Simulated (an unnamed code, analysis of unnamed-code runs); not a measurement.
# CrPO4 (Cmcm): does an added hole stay on Cr?, part 2 of 2

Aim: the energy barrier that a trapped hole meets when it moves from one Cr atom to another one nearby in CrPO4 (Cmcm). The model is a cell of 96 host atoms.

unnamed code; plane-wave PAW DFT, PBEsol+U; relaxation of all atoms of a supercell at fixed charge in a uniform background; PAW set soft_1.

So far. Step 2 (The cell without the carrier): The largest displacement from an ideal site is 0.005 Å.

## Step 3: The hole on the first site

The nearest neighbour or neighbours of the site start displaced and the site's starting moment is changed by the carrier's spin, since a carrier doesn't trap itself in the undistorted lattice.

File A.relax/input.yaml:

```yaml
crystal:
  lattice:
    - [-5.17847984, 7.79716018, 6.16009111]
    - [5.17847984, -7.79716015, 6.16009108]
    - [5.17847984, 7.79716015, -6.16009108]
  atoms:
    - { symbol: Cr, position: [-6.4e-05, -0.000292, -0.000463], spin: 3.0 }
    - { symbol: Cr, position: [-7.9e-05, 0.499711, 0.499549], spin: 3.0 }
    - { symbol: Cr, position: [0.249933, 0.249721, 0.499546], spin: 3.0 }
[... 1 atom line left out ...]
    - { symbol: Cr, position: [0.499939, -0.000285, 0.499539], spin: 3.0 }
[... 2 atom lines left out ...]
    - { symbol: Cr, position: [0.749971, 0.749727, 0.499574], spin: 3.0 }
[... 4 atom lines left out ...]
    - { symbol: Cr, position: [0.499951, -0.000276, -0.000456], spin: -3.0 }
    - { symbol: Cr, position: [0.499934, 0.499727, 0.49954], spin: -2.0 }
    - { symbol: Cr, position: [0.749927, 0.249691, 0.499536], spin: -3.0 }
    - { symbol: Cr, position: [0.749941, 0.749713, -0.00043], spin: -3.0 }
[... 2 atom lines left out ...]
    - { symbol: P, position: [0.299726, 0.124723, 0.674318] }
[... 1 atom line left out ...]
    - { symbol: P, position: [0.549748, 0.374726, 0.174333] }
[... 1 atom line left out ...]
    - { symbol: P, position: [0.799728, 0.124729, 0.174309] }
    - { symbol: P, position: [0.799701, 0.624706, 0.674331] }
[... 2 atom lines left out ...]
    - { symbol: P, position: [0.450155, 0.124723, 0.324777] }
    - { symbol: P, position: [0.450169, 0.624713, 0.824777] }
    - { symbol: P, position: [0.700174, 0.374715, 0.824759] }
[... 2 atom lines left out ...]
    - { symbol: P, position: [0.950179, 0.62473, 0.3248] }
[... 2 atom lines left out ...]
    - { symbol: O, position: [0.38949, 0.001656, 0.141041] }
    - { symbol: O, position: [0.394803, 0.501495, 0.634005] }
    - { symbol: O, position: [0.639472, 0.251667, 0.641025] }
[... 7 atom lines left out ...]
    - { symbol: O, position: [0.605103, 0.497967, 0.365106] }
[... 1 atom line left out ...]
    - { symbol: O, position: [0.860384, 0.24777, 0.358036] }
    - { symbol: O, position: [0.860371, 0.747759, 0.858057] }
[... 2 atom lines left out ...]
    - { symbol: O, position: [0.3604, 0.001668, 0.611928] }
[... 1 atom line left out ...]
    - { symbol: O, position: [0.61044, 0.251686, 0.111969] }
    - { symbol: O, position: [0.605102, 0.739312, 0.606458] }
[... 1 atom line left out ...]
    - { symbol: O, position: [0.860369, 0.501643, 0.611957] }
[... 2 atom lines left out ...]
    - { symbol: O, position: [0.394788, 0.260131, 0.392641] }
[... 1 atom line left out ...]
    - { symbol: O, position: [0.639499, 0.49777, 0.887144] }
    - { symbol: O, position: [0.639494, 0.997746, 0.387146] }
[... 1 atom line left out ...]
    - { symbol: O, position: [0.889496, 0.747773, 0.38716] }
[... 2 atom lines left out ...]
    - { symbol: O, position: [0.363049, 0.480048, 0.382321] }
[... 1 atom line left out ...]
    - { symbol: O, position: [0.605557, 0.22889, 0.375993] }
    - { symbol: O, position: [0.605574, 0.728889, 0.876] }
    - { symbol: O, position: [0.855578, 0.47888, 0.875945] }
[... 1 atom line left out ...]
    - { symbol: O, position: [0.102644, 0.478883, 0.623105] }
[... 1 atom line left out ...]
    - { symbol: O, position: [0.352686, 0.228912, 0.623103] }
[... 3 atom lines left out ...]
    - { symbol: O, position: [0.852715, 0.22891, 0.123087] }
    - { symbol: O, position: [0.852707, 0.728875, 0.6231] }
[... 2 atom lines left out ...]
    - { symbol: O, position: [0.394346, 0.270533, 0.123131] }
[... 1 atom line left out ...]
    - { symbol: O, position: [0.644327, 0.020531, 0.123073] }
    - { symbol: O, position: [0.636811, 0.519402, 0.616748] }
    - { symbol: O, position: [0.894294, 0.270478, 0.62307] }
[... 3 atom lines left out ...]
    - { symbol: O, position: [0.397186, 0.020522, 0.375978] }
    - { symbol: O, position: [0.3972, 0.520514, 0.875981] }
[... 3 atom lines left out ...]
    - { symbol: O, position: [0.897195, 0.520524, 0.375993] }
total_charge: 1
basis:
  ecutwfc: 420
  xc_grid: 2
hamiltonian:
  xc: pbesol
  hubbard:
    sites: [{ species: Cr, l: d, u_eff: 5.0 }]
    projectors: ortho-atomic
  pseudopotentials: { kind: paw, paw: { folder: soft_1 }, xc_functional: pbe }
kpoints:
  mp_grid: { grid: [1, 1, 1] }
magnetization:
  spin_polarized: true
  initial_magnetization: 1
  spin_locking: { lock_magnetization: hard }
scf:
  occupations: { method: fermi_dirac, width: 0.01 }
  max_iter: 120
  lower_state_search: "off"
output:
  forces: true
relax:
  f_tol: 0.015
  max_steps: 70
  escape_saddle: false
checkpoint:
  write: "../A.relax.run"
  compress: false
  write_wavefunctions: true
  write_every: 100000
```

Started as:

```sh
$ dft run input.yaml --threads 8 --pin off --max-ram 18841MiB --backend cpu --events-out ev --progress --plain --runs-dir out
```

Numbers of over 12 decimals in the logs are rounded to 6 here.

The log of the run:

```text
[...]
Crystal: 96 atoms, lattice volume = 994.915 Å³
Basis set: ecut = 420 eV, 19443 PW (Γ), exchange–correlation on 150×150×150 points (8 copies of the dense FFT grid, shifted against one another)
Bands: 440, of which v1, the nominal top of the filled ones, is band 344 counted from 1 (343 counted from 0)
Symmetry: 1 space group operations
[...]
k-points: 1
[...]
Starting moments: Σ|m| = 47 μB on 16 of 96 sites
[...]
SCF iter   1: F=—  HF=-101321.707736 eV  |F-HF|=—  |Δ(HF+E_count)|=         —  Δρ=5.59e-2 (↑5.59e-2 ↓5.53e-2)  dr2=1.09e2  dr2_m=6.01e0  M=1.000 μB ∫|m|=59.365 μB  β_m=0.30  ethr=3.10e-3  ⟨swp⟩=6.0  Hψ=3528  notcnv=0  defer=73
[...]
SCF iter  14: F=-101327.041628 eV  HF=-101327.041630 eV  |F-HF|=2.27e-6  |Δ(HF+E_count)|=   1.19e-6  Δρ=1.62e-5 (↑8.49e-6 ↓1.62e-5)  dr2=4.35e-6  dr2_m=4.18e-7  M=1.000 μB ∫|m|=51.862 μB  ethr=8.19e-10  ⟨swp⟩=3.0  Hψ=2750  notcnv=0
SCF 1 converged in 14 iterations: F = -101327.041628 eV  dr2 = 4.35e-6
[...]
relax step   1: F+E_penalty+E_count = -101327.04162797 eV  Δ(F+E_penalty+E_count) = +0.000e0 eV  max|allowed force component| = 2.724e0 eV/Å  Δτ_max = 0.0000 Å  (14 SCF iters, dr2 threshold 5.63e-6 eV, accepted)
[...]
relax step   2: F+E_penalty+E_count = -101327.52884347 eV  Δ(F+E_penalty+E_count) = -4.872e-1 eV  max|allowed force component| = 1.759e0 eV/Å  Δτ_max = 0.0396 Å  (7 SCF iters, dr2 threshold 1.00e-4 eV, accepted)
relax step   3: F+E_penalty+E_count = -101326.36911275 eV  Δ(F+E_penalty+E_count) = +1.160e0 eV  max|allowed force component| = 1.932e0 eV/Å  Δτ_max = 0.2000 Å  (11 SCF iters, dr2 threshold 1.00e-4 eV, rejected (line search))
relax step   4: F+E_penalty+E_count = -101327.82376169 eV  Δ(F+E_penalty+E_count) = -2.949e-1 eV  max|allowed force component| = 3.955e-1 eV/Å  Δτ_max = 0.0683 Å  (16 SCF iters, accepted)
relax step   5: F+E_penalty+E_count = -101327.84353819 eV  Δ(F+E_penalty+E_count) = -1.978e-2 eV  max|allowed force component| = 2.063e-1 eV/Å  Δτ_max = 0.0211 Å  (8 SCF iters, dr2 threshold 9.77e-6 eV, accepted)
relax step   6: F+E_penalty+E_count = -101327.85242174 eV  Δ(F+E_penalty+E_count) = -8.884e-3 eV  max|allowed force component| = 4.662e-2 eV/Å  Δτ_max = 0.0109 Å  (10 SCF iters, dr2 threshold 2.66e-6 eV, accepted)
relax step   7: F+E_penalty+E_count = -101327.85319196 eV  Δ(F+E_penalty+E_count) = -7.702e-4 eV  max|allowed force component| = 1.709e-2 eV/Å  Δτ_max = 0.0028 Å  (9 SCF iters, accepted)
SCF iter   1: F=—  HF=-101327.852310 eV  |F-HF|=—  |Δ(HF+E_count)|=         —  Δρ=1.13e-4 (↑6.36e-5 ↓1.13e-4)  dr2=2.36e-4  dr2_m=2.97e-5  M=1.000 μB ∫|m|=52.050 μB  β_m=0.30  ethr=8.48e-8  ⟨swp⟩=4.5  Hψ=2151  notcnv=0  defer=184
[...]
SCF iter   8: F=-101327.853336 eV  HF=-101327.853336 eV  |F-HF|=1.40e-9  |Δ(HF+E_count)|=  1.89e-10  Δρ=9.59e-7 (↑7.28e-7 ↓9.59e-7)  dr2=1.28e-8  dr2_m=1.79e-9  M=1.000 μB ∫|m|=52.050 μB  ethr=1.46e-11  ⟨swp⟩=2.0  Hψ=2405  notcnv=0
SCF 8 converged in 8 iterations: F = -101327.853336 eV  dr2 = 1.28e-8
relax step   8: F+E_penalty+E_count = -101327.85333575 eV  Δ(F+E_penalty+E_count) = -1.438e-4 eV  max|allowed force component| = 9.301e-3 eV/Å  Δτ_max = 0.0010 Å  (8 SCF iters, accepted)
NSCF: frozen V_eff on 1 k-points
[...]
SCF converged after 8 iterations
Stability checked in part: among states of this total moment the steps that led to this state did not find it unstable. No probe was made; neither looks for a lower state of another moment (fixed_total_moment; see scf.lower_state_search)
Magnetization: 1.0000 μB (344.0000 up, 343.0000 down)
Absolute magnetization: 52.1827 μB (∫|ρ↑−ρ↓|, with the PAW one-centre terms)
[...]
Per-site moments (μB) at R_I (Å): [(2.452899, 0.800953), (2.452898, 0.800953), (2.452853, 0.800934), [... 93 left out ...]
Free energy (F): -101327.853336 eV
[...]
Internal energy: -101327.852917 eV  (E = F + TS)
E sigma→0 (E₀):  -101327.853126 eV
Entropy (-TS):   -0.000419 eV (-0.004 meV/atom)
Fermi energy:    7.306624 (↑ 8.361446, ↓ 7.259031) eV
[...]
--- Forces (eV/Å), atoms counted from 1 ---
  atom   1  Cr    -0.00000989     0.00002899    -0.00005483
  atom   2  Cr     0.00001563     0.00004483    -0.00006965
  [... 11 atoms left out ...]
  atom  14  Cr     0.00000933    -0.00011406    -0.00000086
  atom  15  Cr    -0.00088280    -0.00035998     0.00224971
  [... 8 atoms left out ...]
  atom  24  P      0.00007615     0.00104380    -0.00287053
  [... 2 atoms left out ...]
  atom  27  P     -0.00455156     0.00347894     0.00195848
  [... 9 atoms left out ...]
  atom  37  O      0.00203843    -0.00059900    -0.00036095
  [... 7 atoms left out ...]
  atom  45  O      0.00097177     0.00077230    -0.00006227
  [... 10 atoms left out ...]
  atom  56  O     -0.00150773     0.00256117     0.00058538
  [... 2 atoms left out ...]
  atom  59  O      0.00101591    -0.00079084     0.00006232
  [... 9 atoms left out ...]
  atom  69  O      0.00044756    -0.00172439    -0.00056462
  [... 16 atoms left out ...]
  atom  86  O     -0.00000517    -0.00263370    -0.00074962
  [... 10 atoms left out ...]
  max |Σ_I F_I| component: 3.48e-7 eV/Å
--- Band table (eV) ---
[...]
Occupation matrices written to <dir>
--- Relaxed structure (8 steps of the walk, 7 accepted, 0 SCFs on fresh bases) ---
  F+E_penalty+E_count = -101327.85333575 eV   max|allowed force component| = 9.301e-3 eV/Å
  atoms:
    - { symbol: Cr, position: [-5.4028764180740034e-5, -0.000287, -0.000455] }
    - { symbol: Cr, position: [-5.381366986813354e-5, 0.499713, 0.499545] }
    [... 11 atoms left out ...]
    - { symbol: Cr, position: [0.499947, 0.499714, 0.499546] }
    - { symbol: Cr, position: [0.749938, 0.249708, 0.499552] }
    [... 8 atoms left out ...]
    - { symbol: P, position: [0.799784, 0.624628, 0.674467] }
    [... 2 atoms left out ...]
    - { symbol: P, position: [0.450100, 0.124817, 0.324615] }
    [... 9 atoms left out ...]
    - { symbol: O, position: [0.640009, 0.251974, 0.641097] }
    [... 7 atoms left out ...]
    - { symbol: O, position: [0.609918, 0.497447, 0.358012] }
    [... 10 atoms left out ...]
    - { symbol: O, position: [0.859896, 0.501223, 0.611757] }
    [... 2 atoms left out ...]
    - { symbol: O, position: [0.389976, 0.248209, 0.387308] }
    [... 9 atoms left out ...]
    - { symbol: O, position: [0.606323, 0.229587, 0.376043] }
    [... 16 atoms left out ...]
    - { symbol: O, position: [0.643567, 0.519832, 0.623047] }
    [... 10 atoms left out ...]
```

The job ended after 2.5 min (8 threads of Arm Neoverse V1, shared host; peak memory 2.8 GiB; 19 min of CPU time).

Step by step:

```csv
step,energy less that of the first step (eV),largest force component (eV/Å)
1,0.0000,2.7240
2,-0.4872,1.7587
3,0.6725,1.9318
4,-0.7821,0.3955
5,-0.8019,0.2063
6,-0.8108,0.0466
7,-0.8116,0.0171
8,-0.8117,0.0093
```

Relaxation step 3 was tried and not accepted.

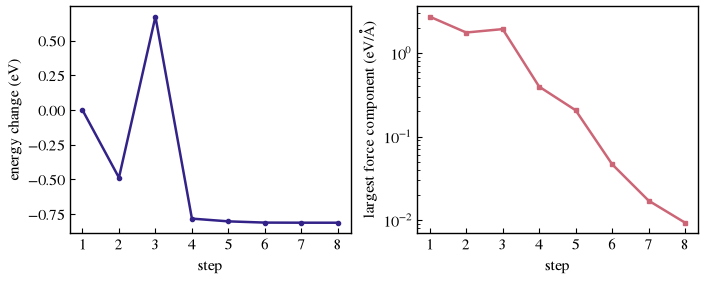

Energy and largest force along the relaxation.

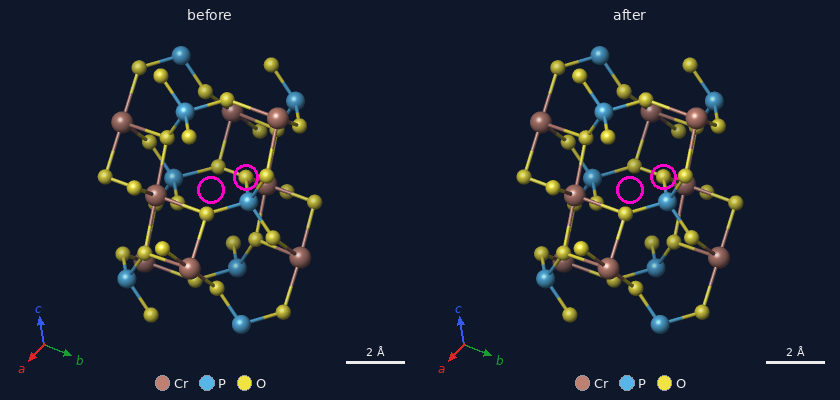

Before and after: the atoms that start within 5 Å of the centre. O86, which moves most, is ringed if it is among them. A ring with no atom in it marks the empty centre.

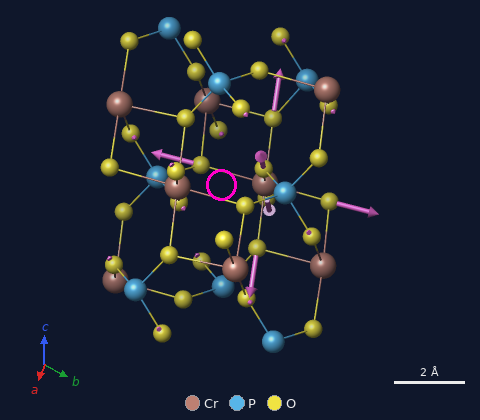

Displacements in the relaxation near the centre, exaggerated; the longest in the cell stands for 0.10 Å. A ring marks the centre wherever it is empty.

The atoms that moved most (Å):

```csv
atom,dx,dy,dz,length
O86,0.000,0.098,0.005,0.099
O67,0.000,-0.098,-0.006,0.098
O59,-0.064,0.014,-0.070,0.096
O54,0.064,-0.014,0.070,0.096
O45,-0.064,-0.014,0.070,0.096
O36,0.064,0.014,-0.070,0.096
O82,0.000,-0.001,-0.009,0.009
O81,0.000,-0.001,-0.009,0.009
```

The moves above count from the input, in which the site's nearest neighbours were already displaced; the distances below compare with the cell without the carrier.

Distances from Cr14 without and with the hole:

```csv
atom,without (Å),with (Å)
O86,1.94,1.94
O67,1.94,1.94
O54,2.04,2.03
O36,2.04,2.03
O59,2.04,2.03
O45,2.04,2.03
```

The largest changes of the moments are 0.03 μB on O68, 0.03 μB on O67 and 0.03 μB on O85. The carrier did not stay on the chosen site.

## Step 4: Outcome

| Property | Result |
| --- | --- |
| carrier trapped on the chosen site | no |
| size of the moment change on that site | 0.01 μB |

What this shows: With PBEsol+U (5 eV) (Cr d 5.0 eV) the hole does not stay on the chosen Cr atom: it is spread over more than 30 atoms in effect, so no hop between such sites was computed. The magnetic order was assumed and need not be the ground state; parallel spins on neighbours help a carrier to spread. The search for lower electronic states was switched off. Another U, a hybrid or another start may give another answer. What this leaves open: sampling at the zone centre alone can move energies of charged and open-shell states by tenths of an eV or more in cells of this size; gap and trapping depend on the U chosen (Cr d 5.0 eV).

[Logs are printed without paths, hosts, clocks, repeated set-up lines and the standing remarks that a program may print on its own settings, such as how far it seeks lower states.]

[Hosts, paths, dates, database ids (printed as entryN), source tags and the programs' standing remarks are cut or masked in the printed files.]
